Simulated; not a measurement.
## GaN (F-43m): free strain along [001] against strain, fitted and tested on a withheld row

System: GaN (F-43m), 1 N and 1 Ga in the cell. From the study “GaN (F-43m) under biaxial strain in the (001) plane”.

Method: DFT LDA, scalar-relativistic, plane waves, PAW; PAW set soft_1. Settings shared by all rows: cutoff 420 eV. The PAW files were made for PBE; the program adapts parts of them to the functional of the run, but their partial waves stay those of PBE, an approximation that was not tested in this session. Only the zone centre was solved, so an instability at another wavevector cannot show here.

Stress is positive in compression; energies are extrapolated to zero smearing, and E0 is that at rest; the axis is the normal of the plane; the edges not held and the atoms are relaxed in each cell.

Computed values, one withheld:

```csv
strain (%),free strain along [001] (%)
-4,4.176
-3,3.169
-2,2.139
-1,1.084
0,0.000
1,-1.111
2,-2.252
3,?
4,-4.626
```

Q: What free strain along [001] should the row at strain = 3 % hold? Fit a suitable law to the other rows.

**Law.** A free edge answers a strain in proportion at first, so a cubic holds the ratio and its change. In symbols, y = c0 + c1 x + c2 x² + c3 x³, both in %, with free strain along [001] in %.

**Fit.** Least squares on 8 rows gives c0 = 1.2964e-4, c1 = -1.0969, c2 = -0.014085 and c3 = -2.0747e-4.

```csv
strain (%),computed,fit,computed − fit
-4,4.176,4.1756,0.0004
-3,3.169,3.1697,-0.0007
-2,2.139,2.1392,-0.0002
-1,1.084,1.0832,0.0008
0,0.000,0.0001,-0.0001
1,-1.111,-1.1111,0.0001
2,-2.252,-2.2517,-0.0003
4,-4.626,-4.6261,0.0001
```

At zero strain the ratio is −c1 = 1.1, which for a (001) plane of a cubic crystal is 2 C12/C11.

**Prediction.** At strain = 3 % the law predicts -3.4229 %. The computed value is -3.423 %, within one unit of its last digit of the prediction. The row lies between fitted rows, so this is an interpolation. The miss is of the size of the rounding of the printed values.

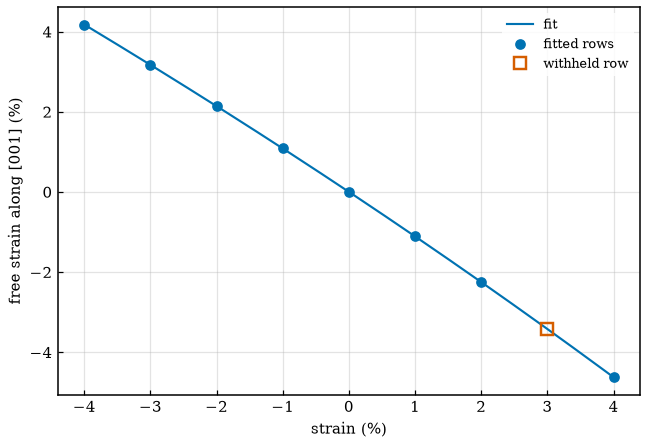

The rows, the fitted law and the withheld row.

Measured cost of this study's runs, whether or not they are used above (LDA, GaN, 2 atoms, cutoff 420 eV), all on 4 threads of Intel Xeon at 2.70GHz, shared host:

| run | k-mesh | runs | wall time |
| --- | --- | --- | --- |
| cell relaxation | 10×10×10 | 1 | 7.2 s |
| cell relaxation | 12×12×12 | 9 | 2.4 to 18 s each |
| DFPT phonons | 12×12×12 | 9 | 28 to 87 s each |

[Logs are printed without paths, hosts, clocks, repeated set-up lines and the standing remarks that a program may print on its own settings, such as how far it seeks lower states.]

[Hosts, paths, dates, database ids (printed as entryN), source tags and the programs' standing remarks are cut or masked in the printed files.]
